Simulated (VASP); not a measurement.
# WS₂: zone-centre modes as displacements

Tungstenite (WS₂, space group R3m, No. 160), a = 3.128 Å and c = 18.157 Å. Drawn is one of the zone-centre modes. The arrows give direction and relative size of each atom's displacement. Modes computed with LDA in VASP (12 × 12 × 12 k-points), at the computed lattice constants.

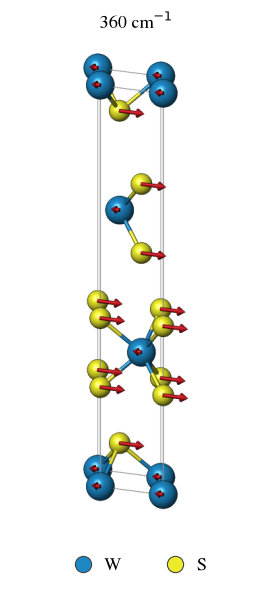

The mode at 360 cm⁻¹ is twofold, so the motion can also point elsewhere; in it S has 74 % of the kinetic energy. It absorbs infrared light. For polar vibrations these are the transverse frequencies; the longitudinal partner, which the crystal's own electric field lifts, lies higher.

Measured cost: 34 min on 4 MPI ranks of Intel Xeon 6975P-C (Granite Rapids), shared host (VASP, DFPT phonons and dielectric response, LDA, WS2, 3 atoms, k-mesh 12×12×12, cutoff 450 eV).
